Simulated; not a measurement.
# MoS2 (2H monolayer): band gap by G0W0 on PBE

Wanted: the gap of MoS2 (2H monolayer) with a many-body correction, and the time that it takes.

Main program and level: unnamed code; PBE, then G0W0 on it, plane waves, PAW.

**What was measured.**

- Gap 2.161 ± 0.003 eV: free-particle direct gap at K; magneto-absorption of Rydberg excitons; 4 K; monolayer (exfoliated monolayer encapsulated in hBN, sample 1) (“Revealing exciton masses and dielectric properties of monolayer semiconductors with high magnetic fields”, 2019, pmc:6744484).

- Gap 1.895 eV: optical gap, neutral A exciton PL peak; photoluminescence; 4 K; monolayer (pristine CVD-grown monolayer) (“Sulfur Vacancy Related Optical Transitions in Graded Alloys of MoxW1-xS2 Monolayers”, 2023, arxiv:2308.14990).

- Gap 1.7 eV: STS gap over single and lateral double sulfur vacancies; scanning tunnelling spectroscopy; 4.3 K; monolayer on graphite (“Probing the Relationship between Defects and Enhanced Mobility in MoS2 Monolayers Grown by Mo Foil”, 2024, arxiv:2405.17373).

- Gap 2.3 eV: quasiparticle (electronic) gap from STS, on graphene; scanning tunnelling spectroscopy; 77 K; monolayer on graphene (“Slow cooling and efficient extraction of C-exciton hot carriers in MoS2 monolayer”, 2017, pmc:5227064).

- Gap 1.84 eV: optical direct gap, main PL peak; micro-photoluminescence, 488 nm excitation; 300 K; monolayer (CVD-grown monolayer flake, before ferroelectric poling) (“Reconfigurable Local Photoluminescence of Atomically-Thin Semiconductors via Ferroelectric-Assisted Effects”, 2019, pmc:6915559).

This is a selection; 32 further reports are not listed.

## Step 1: Starting point

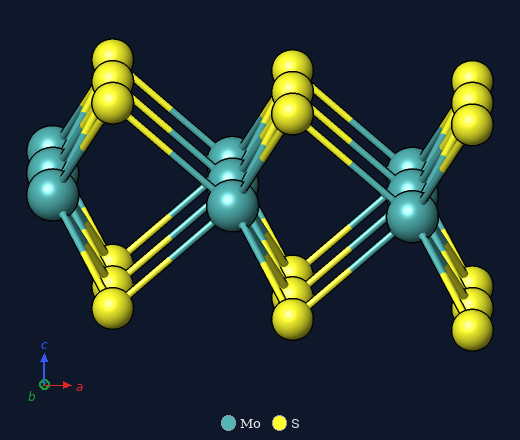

The cell as given, nearly edge on (molybdenum teal, sulfur yellow). 3×3×1 cells are drawn.

The cell holds 3 atoms: 1 Mo and 2 S. Its edges and angles: a = 3.154 Å, b = 3.154 Å, c = 29.500 Å, α = 90.0°, β = 90.0°, γ = 120.0°. Vacuum lies along c.

The structure was relaxed with PBE-D3(BJ). The runs that relaxed it are not among those shown. The default PAW set here is soft_2. Its files were made with PBE. The Coulomb interaction is cut off across the vacuum.

## Step 2: The PBE band structure

Levels along a band path and on the mesh show where this functional puts the band edges.

This step: DFT, PBE, plane waves, PAW.

The input, input.yaml:

```yaml
crystal:
  lattice:
    - [3.1539850766, 0.0, 0.0]
    - [-1.5769925383, 2.7314311995, 0.0]
    - [0.0, 0.0, 29.5]
  atoms:
    - { symbol: Mo, position: [0.3333333333, 0.6666666667, 0.5] }
    - { symbol: S, position: [0.6666666667, 0.3333333333, 0.553136382] }
    - { symbol: S, position: [0.6666666667, 0.3333333333, 0.446863618] }
  periodic: [true, true, false]
kpoints:
  mp_grid: { grid: [9, 9, 1] }
  band_path:
    path:
      - [0, 0, 0]
      - [0.5, 0, 0]
      - [0.3333333333333, 0.3333333333333, 0]
      - [0, 0, 0]
    npoints: 10
hamiltonian:
  xc: pbe
scf:
  occupations: { method: fermi_dirac, width: 0.02 }
  n_extra_bands: 5
output:
  eigenvalues: true
  write_density: true
  write_potential: true
  elf: true
  volumetric_format: npy
```

On the command line:

```sh
> dft run input.yaml --threads 3 --pin off --max-ram 92160MiB --backend cuda --events-out ev --progress --plain --runs-dir out --devices 1 --max-vram 13GiB  # rebuilt from the run's record
```

Numbers of over 12 decimals in the logs are rounded to 6 here.

Log:

```text
scf.n_extra_bands = 5 over 13 filled bands (N_el = 26.0): the run solves 18 bands
GPUs: using 1 of 1 available (devices: 1).
Engine: dft, x86_64-unknown-linux-gnu
Pseudopotentials: kind: paw
Pseudopotential: Mo, paw, valence charge 14, recommended cutoff 420 eV (normal), Mo.paw
Pseudopotential: S, paw, valence charge 6, recommended cutoff 420 eV (normal), S.paw
Functional definition: PBE
  parameter kappa = 0.804
  parameter beta = 0.066725
  exchange = pbe_x(kappa = kappa, mu = beta*pi^2/3)
  correlation = pbe_c(beta = beta)
device memory: the entry about to start is reckoned to put 1.6 GiB on a device that reports 39.7 GiB free (of which the cap on the GPU budget leaves the run 13.0 GiB)
GPU FFT provider: cuFFT
GPU libraries: cuBLAS 13.8.2, cuFFT 12.4.0, cuSOLVER 12.3.4
Crystal: 3 atoms, lattice volume = 254.139 Å³
Basis set: ecut = 420 eV, 4935 PW (Γ)
Bands: 18, of which v1, the nominal top of the filled ones, is band 13 counted from 1 (12 counted from 0)
Symmetry: 12 space group operations
Space group: P-6m2 (ITA 187), of the structure as read, at distance tolerance 6.3e-5 Å
k-points: 12 of 81 (time reversal used)
Non-local potential: Mo, projectors of the file, l = 0: 3, l = 1: 2, l = 2: 2, l = 3: 1
Non-local potential: S, projectors of the file, l = 0: 2, l = 1: 2, l = 2: 2
PAW form: soft (Blöchl's): semilocal exchange-correlation on the pseudo side does not see the compensation charge
PAW one-centre angular grid: Mo, 590 points (default); XC on 64 Gauss nodes
PAW one-centre angular grid: S, 110 points (default); XC on 64 Gauss nodes
Initial density: superposition of atomic densities (neutral atoms: chi_scale 0, normalization atom), corrected by the library's trained network
Initial wavefunctions: pseudopotential atomic-orbital guess
GPU buffer pool allocated for 115200 grid points (all kernels)
GPU transforms: local potential and band sums: pruned to the plane-wave sphere, on 24×24×200
Functional: x = pbe(κ = 0.804, μ = 0.219515), c = pbe(β = 0.066725)
SCF iter   1: F=—  HF=-6762.797486 eV  |F-HF|=—  |Δ(HF+E_count)|=         —  Δρ=2.54e-3  dr2=6.04e-3  ethr=1.77e-3  ⟨swp⟩=17.4  Hψ=2322  notcnv=0
preconditioner: auto → none  [insulator: Δε(μ)=1.778 eV  Ē_g=8.857 eV  σ=0.020 eV  W_gap=1.00  n_scr=16 (ndim 8)  ℏωp=9.9 eV  f_vac=0.761  D(μ)=0.00/eV (n_scr^D=0)  ε∞_Penn≈2.2]
SCF iter   2: F=—  HF=-6762.805539 eV  |F-HF|=—  |Δ(HF+E_count)|=   8.05e-3  Δρ=1.75e-3  dr2=1.25e-2  ethr=2.32e-5  ⟨swp⟩=4.0  Hψ=726  notcnv=0  defer=12
SCF iter   3: F=—  HF=-6762.806318 eV  |F-HF|=—  |Δ(HF+E_count)|=   7.79e-4  Δρ=1.36e-3  dr2=8.19e-3  ethr=2.32e-5  ⟨swp⟩=3.4  Hψ=490  notcnv=0  defer=12
SCF iter   4: F=—  HF=-6762.806707 eV  |F-HF|=—  |Δ(HF+E_count)|=   3.89e-4  Δρ=5.67e-4  dr2=1.51e-3  ethr=2.32e-5  ⟨swp⟩=2.1  Hψ=258  notcnv=0  defer=12
SCF iter   5: F=—  HF=-6762.806869 eV  |F-HF|=—  |Δ(HF+E_count)|=   1.63e-4  Δρ=9.79e-5  dr2=1.52e-5  ethr=5.82e-6  ⟨swp⟩=2.8  Hψ=338  notcnv=0  defer=12
SCF iter   6: F=—  HF=-6762.806887 eV  |F-HF|=—  |Δ(HF+E_count)|=   1.79e-5  Δρ=5.94e-5  dr2=2.45e-5  ethr=5.83e-8  ⟨swp⟩=3.2  Hψ=467  notcnv=0  defer=12
SCF iter   7: F=—  HF=-6762.806886 eV  |F-HF|=—  |Δ(HF+E_count)|=   1.39e-6  Δρ=2.42e-5  dr2=5.03e-6  ethr=5.83e-8  ⟨swp⟩=2.2  Hψ=306  notcnv=0  defer=12
SCF iter   8: F=-6762.806886 eV  HF=-6762.806886 eV  |F-HF|=2.32e-8  |Δ(HF+E_count)|=   4.67e-7  Δρ=4.65e-6  dr2=2.95e-8  ethr=3.85e-10  ⟨swp⟩=13.4  Hψ=1317  notcnv=0
SCF 1 converged in 8 iterations: F = -6762.806886 eV  dr2 = 2.95e-8
  greatest PAW one-centre occupation: 0.998 electrons in one spin orbital (limit 2), on the Mo atom at site 0 (counted from 0), in its partial waves of l = 0
device memory: the entry about to start is reckoned to put 1.6 GiB on a device that reports 37.8 GiB free (of which the cap on the GPU budget leaves the run 13.0 GiB)
NSCF: frozen V_eff on 31 k-points, pencils in batches of 32, up to order 80
WARN: The output density's exchange-correlation potential varies sharply where the density is thin. Do not read a vacuum level from v_tot or v_xc, or from such a field of the output density. On a cell that repeats whose density bears no net charge and no dipole along the vacuum's axis use v_es (v_loc + v_h of the components); under efield.dipole_correction with no amplitude use v_es + v_field, which holds any externa [...]
SCF converged after 8 iterations
Free energy (F): -6762.806886 eV
Harris-Foulkes:  -6762.806886 eV  (|F-HF|=2.32e-8)
Internal energy: -6762.806886 eV  (E = F + TS)
E sigma→0 (E₀):  -6762.806886 eV
Fermi energy:    -5.031405 eV
--- Per-component energies (eV) ---
  E_band       = -575.822254
  E_kinetic    = 656.244565
  E_local      = -43989.746445  (includes V_loc(G=0)·N_el)
  E_nonlocal   = 199.140087
  E_hartree    = 21558.461499
  E_xc         = -378.539405
  E_vxc        = -405.024749  (∫ρ·V_xc dr)
  E_paw        = -4401.551205  (= ΣΔE_a)
  E_vpaw       = -153.366617  (= ΣTr[D̂ρ^β])
  E_aug_tail   = 0.000040  (compensation charges beyond the density's cutoff)
  E_ewald      = 19593.183980
  E_smearing   = -0.000000  (= −TS)
  E_closure    = 0.000000  (closes the sum)
  Σ components = -6762.806886   (vs F -6762.806886, Δ=0.00e0)
--- Band table (eV; the first three rows and the last of 12) ---
  k-point 0: bands = [... 9 lower, -7.7729, -7.3681, -7.3681, -6.0019, -3.0805, -3.0805, -2.8444, -2.8444, ... 1 higher]
  k-point 1: bands = [... 9 lower, -8.2985, -7.6534, -7.0115, -6.0898, -3.3120, -3.2755, -3.0459, -2.7732, ... 1 higher]
  k-point 2: bands = [... 9 lower, -8.2326, -7.7916, -7.1658, -6.5318, -3.7530, -3.4277, -3.0976, -2.1896, ... 1 higher]
  k-point 11: bands = [... 9 lower, -9.4707, -8.8374, -8.1192, -5.9200, -4.1430, -2.8844, -2.3041, -0.9169, ... 1 higher]
```

Wall time 6.6 s (1 × NVIDIA H100 80GB HBM3 (shared by 6 runs) with 3 threads of AMD EPYC 7R13 (Zen 3), shared host); peak memory 0.96 GiB; 5.6 s of CPU time.

This step gave:

- filled bands: 13
- gap: 1.777 eV
- valence top at: K
- conduction bottom at: K
- least direct gap: 1.777 eV
- cell height: 29.5 Å
- thickness between outer atoms: 3.135 Å
- ionisation potential (top face): 5.920 eV
- electron affinity (top face): 4.143 eV

Over mesh and path the gap is 1.777 eV, direct, at k = (0.333, 0.333, 0.000). The program's warnings for this run: xc potential rough in thin density.

The electronic bands at the labelled points (eV, zero at the top of the highest nominally filled band):

| point | band 10 | band 11 | band 12 | band 13 | band 14 | band 15 | band 16 | band 17 |
| --- | --- | --- | --- | --- | --- | --- | --- | --- |
| Γ | -1.85 | -1.45 | -1.45 | -0.08 | 2.84 | 2.84 | 3.08 | 3.08 |
| M | -3.15 | -1.93 | -0.90 | -0.64 | 2.35 | 2.85 | 3.91 | 4.37 |
| K | -3.55 | -2.92 | -2.20 | 0.00 | 1.78 | 3.04 | 3.62 | 5.00 |
| Γ | -1.85 | -1.45 | -1.45 | -0.08 | 2.84 | 2.84 | 3.08 | 3.08 |

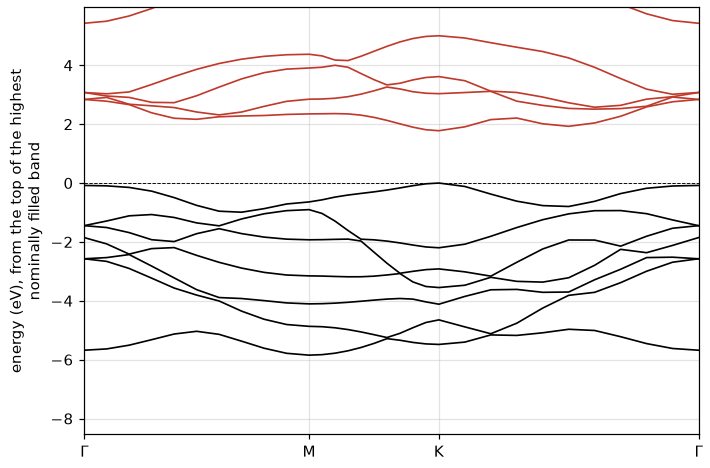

Electronic bands along the path; lines of filled and empty bands in two colours.

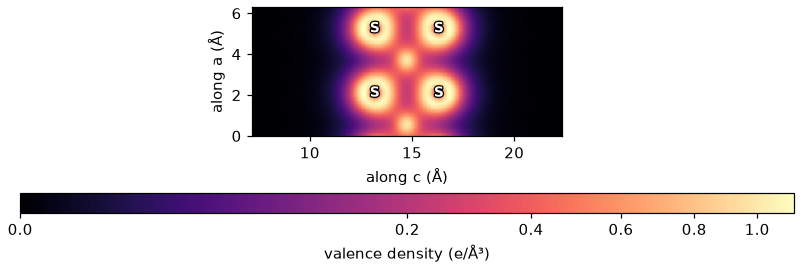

Valence density in the ca plane at fractional y = 0.333, with atoms of S within 0.2 Å of it. It is the smooth field of the valence electrons, not physical close to the nuclei. The colour scale is stretched toward low values. The far vacuum is left out of the map.

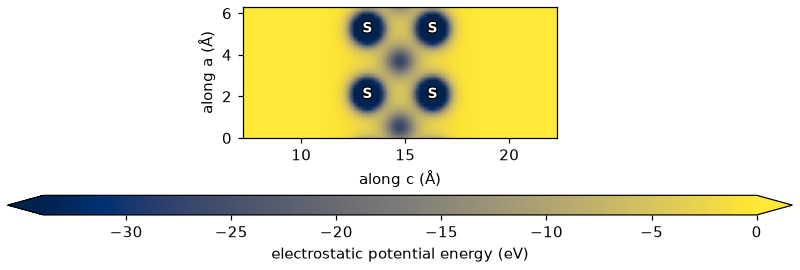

Electrostatic potential energy in the ca plane at fractional y = 0.333, with atoms of S within 0.2 Å of it. With pseudopotentials it is smooth inside the atoms' cores, unlike the true potential. The far vacuum is left out of the map.

## Step 3: One-shot GW

G0W0 replaces the xc potential by a self-energy built once from the orbitals of the start. Levels are corrected in the window of bands that the input names, at points of the mesh.

This step: G0W0 on PBE, plane waves, PAW.

input.yaml, the sections that differ from step 2:

```yaml
kpoints:
  mp_grid: { grid: [9, 9, 1] }
scf:
  occupations: { method: fixed }
  convergence: { dr2_threshold: 1.0e-10 }
gw:
  n_empty_bands: 337
  ecut_chi: 70.0
  qp_bands: [v2, c2]
  qp_kpoints: band_edges
  screening: { model: contour_deformation }
# crystal, hamiltonian: as in step 2
# output: removed
```

Log:

```text
GPUs: using 1 of 1 available (devices: 1).
[...]
GPU FFT provider: cuFFT
GPU libraries: cuBLAS 13.8.2, cuFFT 12.4.0, cuSOLVER 12.3.4
Crystal: 3 atoms, lattice volume = 254.139 Å³
Basis set: ecut = 420 eV, 4935 PW (Γ)
Bands: 17, of which v1, the nominal top of the filled ones, is band 13 counted from 1 (12 counted from 0)
Symmetry: 12 space group operations
[...]
k-points: 12 of 81 (time reversal used)
[...]
GPU buffer pool allocated for 115200 grid points (all kernels)
[...]
SCF iter   1: F=—  HF=-6762.797440 eV  |F-HF|=—  |Δ(HF+E_count)|=         —  Δρ=2.54e-3  dr2=5.92e-3  ethr=1.77e-3  ⟨swp⟩=7.8  Hψ=1417  notcnv=0  defer=24
[...]
SCF iter  11: F=-6762.806886 eV  HF=-6762.806886 eV  |F-HF|=0.00e0  |Δ(HF+E_count)|=  1.00e-11  Δρ=3.57e-8  dr2=4.26e-12  ethr=1.00e-12  ⟨swp⟩=10.3  Hψ=1151  notcnv=0
SCF 1 converged in 11 iterations: F = -6762.806886 eV  dr2 = 4.26e-12
[...]
NSCF: frozen V_eff on 12 k-points, pencils in batches of 32, up to order 68
the band table was solved once the SCF had ended and its energy, with any forces and stress, was formed, with the checks that follow a solve (1835 applications of the Hamiltonian). They found nothing against the state; the energy, forces and stress were not computed again (output.eigenvalues in the input reference)
[...]
NSCF: frozen V_eff on 12 k-points
G₀W₀ screening: q 1/12
[... further progress lines ...]
[...]
SCF converged after 11 iterations
Free energy (F): -6762.806886 eV
[...]
Internal energy: -6762.806886 eV  (E = F + TS)
E sigma→0 (E₀):  -6762.806886 eV
Fermi energy:    -5.920219 eV
[...]
--- Band table (eV; the first three rows and the last of 12) ---
  k-point 0: bands = [... 9 lower, -7.7731, -7.3684, -7.3684, -6.0021, -3.0807, -3.0807, -2.8445, -2.8445]
  k-point 1: bands = [... 9 lower, -8.2988, -7.6536, -7.0117, -6.0900, -3.3122, -3.2757, -3.0461, -2.7734]
  k-point 2: bands = [... 9 lower, -8.2328, -7.7918, -7.1660, -6.5320, -3.7532, -3.4279, -3.0978, -2.1898]
  k-point 11: bands = [... 9 lower, -9.4709, -8.8376, -8.1194, -5.9202, -4.1432, -2.8846, -2.3043, -0.9171]
--- G₀W₀: contour deformation, 6 samples at zero and on the imaginary axis and 2 off it, 81 q-points, 337 empty bands' worth ---
  eigenvalues of the whole cell's RPA ε∞ on this k-mesh (on a slab, of 1 + 4πα/V) = 1.1677, 3.8838, 3.8838; static W/v taken at q = 0 is 0.473788
  bands read: the sum over 350 bands ends inside a degenerate multiplet in 1 slot, whose members it reads at an even weight; the widest, k=0: bands 350 to 351 (counted from 1) at 1/2 each
  gw.qp_kpoints: band_edges: 12 of 12 stored k-points solved, in 1 pass; an edge of the gap read off the rows below is read off those points alone
    ik  band        ε_KS         Σx   Σc(E_QP)       V_xc       Z   E_QP_lin       E_QP  E_QP is
     0    12     -7.3684   -20.2668     1.5751   -18.6752  0.7202    -7.3849    -7.3849  root
     0    13     -6.0021   -18.5847     0.9410   -17.5846  0.7214    -6.0612    -6.0611  root
     0    14     -3.0807   -13.7226    -3.9477   -18.4666  0.7222    -2.2644    -2.2844  root
     0    15     -3.0807   -13.7226    -3.9477   -18.4666  0.7222    -2.2644    -2.2844  root
     1    12     -7.0117   -18.4758     2.0247   -16.1735  0.7250    -7.2912    -7.2892  root
     1    13     -6.0900   -18.9093     0.9979   -17.8682  0.7201    -6.1332    -6.1332  root
     1    14     -3.3122   -13.4002    -3.7833   -17.8937  0.7164    -2.5850    -2.6019  root
     1    15     -3.2757   -13.7554    -4.0052   -18.5739  0.7280    -2.4425    -2.4624  root
     2    12     -7.1660   -18.0182     2.3302   -15.3202  0.7201    -7.5378    -7.5338  root
     2    13     -6.5320   -19.2789     1.2003   -18.0469  0.7153    -6.5637    -6.5636  root
     2    14     -3.7532   -13.2599    -3.7313   -17.6966  0.7238    -3.0330    -3.0478  root
     2    15     -3.4279   -14.4531    -3.8054   -19.0262  0.7140    -2.6408    -2.6601  root
     3    12     -7.2130   -19.5389     2.0318   -17.3500  0.7168    -7.3708    -7.3701  root
     3    13     -6.9204   -18.8000     1.3547   -17.3599  0.7140    -7.0060    -7.0058  root
     3    14     -3.6370   -15.4165    -3.9854   -20.2402  0.7140    -2.7764    -2.7988  root
     3    15     -3.5672   -14.1335    -4.0333   -18.9337  0.7158    -2.7808    -2.8003  root
     4    12     -6.8670   -18.9376     2.0044   -16.7180  0.7238    -7.0834    -7.0822  root
     4    13     -6.6476   -18.1582     1.3402   -16.6420  0.7248    -6.8242    -6.8235  root
     4    14     -3.5936   -16.5088    -4.2900   -21.7138  0.7092    -2.6503    -2.6787  root
     4    15     -3.1610   -15.3888    -4.4926   -20.7133  0.7010    -2.2999    -2.3291  root
     5    12     -6.8455   -18.3138     2.1565   -15.8347  0.7262    -7.1708    -7.1681  root
     5    13     -6.3623   -19.3353     1.1367   -18.1742  0.7167    -6.3867    -6.3866  root
     5    14     -3.7375   -13.2103    -3.6469   -17.5537  0.7242    -3.0268    -3.0410  root
     5    15     -3.3904   -13.8220    -4.1312   -18.7928  0.7315    -2.5300    -2.5508  root
     6    12     -7.1007   -18.5405     2.3252   -15.8888  0.7197    -7.4301    -7.4271  root
     6    13     -6.7453   -19.6661     1.3191   -18.3365  0.7125    -6.7557    -6.7557  root
     6    14     -3.9379   -13.6203    -3.6594   -18.0008  0.7258    -3.2022    -3.2168  root
     6    15     -3.4106   -14.9560    -4.1402   -19.9111  0.7101    -2.5722    -2.5957  root
     7    12     -7.5869   -18.9475     2.5382   -16.1005  0.7077    -7.8986    -7.8956  root
     7    13     -6.5613   -19.2159     1.2711   -17.8885  0.7196    -6.6177    -6.6176  root
     7    14     -3.6721   -14.9046    -3.9209   -19.6204  0.7171    -2.8574    -2.8772  root
     7    15     -3.2345   -15.8416    -4.5172   -21.2301  0.7022    -2.3324    -2.3631  root
     8    12     -7.6489   -18.3021     2.2962   -15.7026  0.7130    -7.9557    -7.9523  root
     8    13     -6.3089   -18.8014     1.1066   -17.6162  0.7253    -6.3876    -6.3874  root
     8    14     -3.5820   -16.4052    -4.1510   -21.4386  0.7088    -2.6730    -2.6995  root
     8    15     -2.9617   -15.7440    -4.6617   -21.2522  0.6967    -2.0813    -2.1152  root
     9    12     -7.3381   -18.9042     2.4607   -16.1311  0.7138    -7.6534    -7.6505  root
     9    13     -6.5978   -19.6329     1.1885   -18.4508  0.7150    -6.5914    -6.5914  root
     9    14     -3.7685   -13.9099    -3.6797   -18.3065  0.7233    -3.0366    -3.0516  root
     9    15     -3.2002   -16.2547    -4.6014   -21.7540  0.7000    -2.2687    -2.3024  root
    10    12     -7.8276   -19.3017     2.6617   -16.3501  0.7009    -8.1206    -8.1176  root
    10    13     -6.2141   -19.2058     0.7806   -18.4472  0.7217    -6.1923    -6.1922  root
    10    14     -3.7926   -16.0299    -3.8036   -20.6614  0.7147    -2.9435    -2.9647  root
    10    15     -2.7115   -15.3667    -4.7004   -20.8857  0.6942    -1.8573    -1.8930  root
    11    12     -8.1194   -19.9215     2.8036   -16.8732  0.6885    -8.3666    -8.3641  root
    11    13     -5.9202   -19.2579     0.4628   -18.8632  0.7237    -5.8521    -5.8520  root
    11    14     -4.1432   -16.2064    -3.5494   -20.5806  0.7208    -3.3004    -3.3184  root
    11    15     -2.8846   -12.6504    -4.3193   -17.7782  0.7240    -2.0542    -2.0761  root
```

Elapsed: 97 s, on 1 × NVIDIA H100 80GB HBM3 (shared by 6 runs) with 3 threads; peak memory 1.7 GiB.

This step gave:

* bands summed: 350
* plane waves in the screening matrix: 329
* q-points in the mesh: 81
* G0W0 gap over the corrected points: 2.534 eV
* k of the valence top: 0.3333, 0.3333, 0
* k of the conduction bottom: 0.3333, 0.3333, 0
* starting gap on the mesh: 1.777 eV
* Z at the valence top: 0.7237
* Z at the conduction bottom: 0.7208
* least direct G0W0 gap over the corrected points: 2.534 eV

Over all 12 irreducible mesh points the G0W0 gap is 2.534 eV, direct, at k = (0.333, 0.333, 0.000). The PBE gap of this run on the mesh is 1.777 eV. The two states that bound the G0W0 gap lie that far apart at the start, so the correction of the gap is 2.534 − 1.777 = +0.757 eV.

Labels follow the order of the start: v1 is the top filled band, c1 the lowest empty one; levels that stay degenerate share a row, the window can cut a multiplet, doubted levels are not marked in this list, bands outside the window were not corrected, and the list may be a part of the corrected levels. Levels before and after the correction, in eV, zero at the valence-band top of each column:

|  | conduction bottom | valence top |
| --- | --- | --- |
| Kohn-Sham | 1.78 | 0.00 |
| G0W0 | 2.53 | 0.00 |

|  | level | occupation | energy (eV) |
| --- | --- | --- | --- |
| Kohn-Sham | (0.333 0.333 0) v2 | 2 | -2.199 |
| Kohn-Sham | (0.333 0.333 0) v1 | 2 | 0.000 |
| Kohn-Sham | (0.333 0.333 0) c1 | 0 | 1.777 |
| Kohn-Sham | (0.333 0.333 0) c2 | 0 | 3.036 |
| G0W0 | (0.333 0.333 0) v2 | 2 | -2.512 |
| G0W0 | (0.333 0.333 0) v1 | 2 | 0.000 |
| G0W0 | (0.333 0.333 0) c1 | 0 | 2.534 |
| G0W0 | (0.333 0.333 0) c2 | 0 | 3.776 |

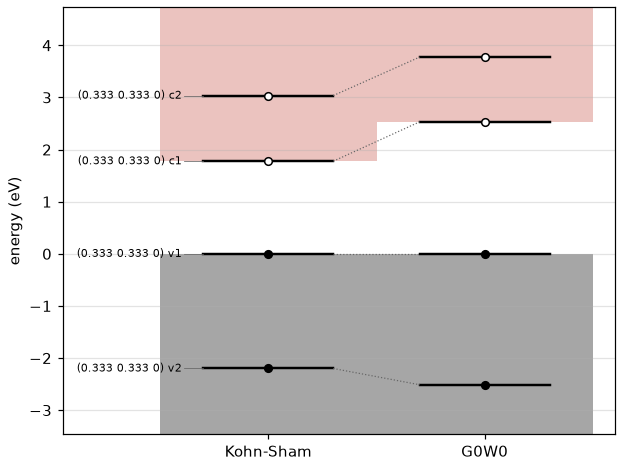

Levels before and after the correction. Shaded: valence and conduction bands. Filled marks are occupied levels, open marks empty ones.

The parts of the quasiparticle energy for the two states that bound the G0W0 gap, in eV on the run's own scale (QP = start + Σx + Σc − Vxc, with Σc at the quasiparticle energy):

| edge | k | band | start | Σx | Σc | Vxc | Z | QP |
| --- | --- | --- | --- | --- | --- | --- | --- | --- |
| valence top | (0.333, 0.333, 0.000) | 13 | −5.920 | −19.258 | 0.463 | −18.863 | 0.724 | −5.852 |
| conduction bottom | (0.333, 0.333, 0.000) | 14 | −4.143 | −16.206 | −3.549 | −20.581 | 0.721 | −3.318 |

(Continued in part 2 of 2.)

[Paths, hosts, dates, memory and timing lines, banners, echoed tables and standing remarks are left out of the program output.]

[Logs are printed without paths, hosts, clocks, repeated set-up lines and the standing remarks that a program may print on its own settings, such as how far it seeks lower states.]

[Runs of the session that timed out or met a known fault of the program may be left out.]

[Cells called generated may have been cut or substituted from an entry of the Crystallography Open Database or the Materials Project.]

[Hosts, paths, dates, database ids (printed as entryN), source tags and the programs' standing remarks are cut or masked in the printed files.]
